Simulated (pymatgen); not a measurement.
# X-ray and neutron powder patterns of Na₃SbO₃

Na₃SbO₃, cubic, space group I4̄3m (No. 217); a = 9.442 Å (computed by DFT). The two patterns below are simulations from the same structure, for Mo Kα radiation (0.7107 Å) and neutrons of 2.0775 Å (without magnetic scattering). The axis d doesn’t depend on the wavelength, so lines of the same planes stand at the same place.

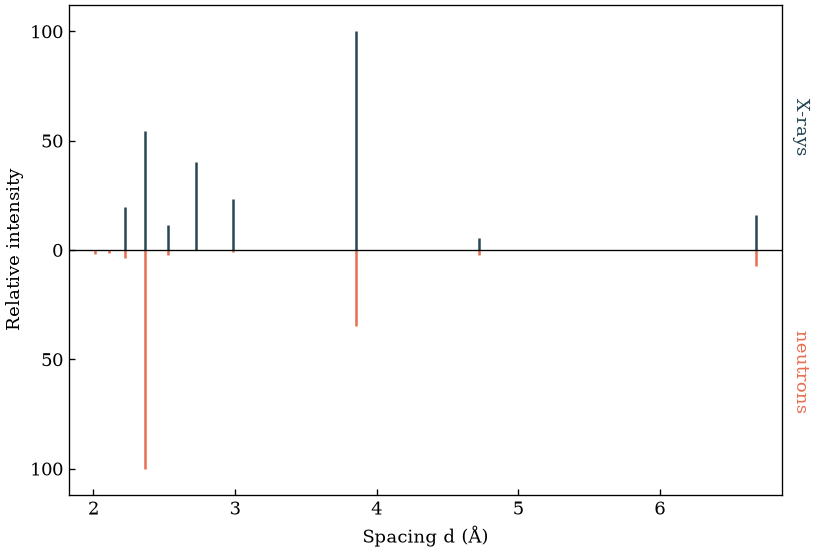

In the range that both cover, (211) (d = 3.855 Å) is the strongest line with X-rays and (400) (d = 2.361 Å) with neutrons. (400) goes from 54 % with X-rays to 100 % with neutrons. (211) goes from 100 % with X-rays to 35 % with neutrons. X-rays scatter from electrons, so Sb with 51 of them outweighs O with 8, and the atoms' scattering falls off towards small d. Neutrons scatter from nuclei, without such a fall-off, and with scattering lengths that have nothing to do with the number of electrons: 5.6 fm for Sb, 3.6 fm for Na and 5.8 fm for O. The X-ray pattern was computed with B factors of 1.1 to 2.2 Å², the neutron pattern with the atoms at rest. Both patterns are scaled to their strongest line in the range shown; lines under about 2 % are missing. The structure is taken as given: this run doesn't tell whether it is the form that the compound takes at room conditions.

Run times and hardware (pymatgen, Na3SbO3), all on 1 thread of AMD EPYC 7R43 (Zen 3), shared host:

| run | wall time |
| --- | --- |
| X-ray powder pattern | 3.5 s |
| neutron powder pattern | 4.3 s |
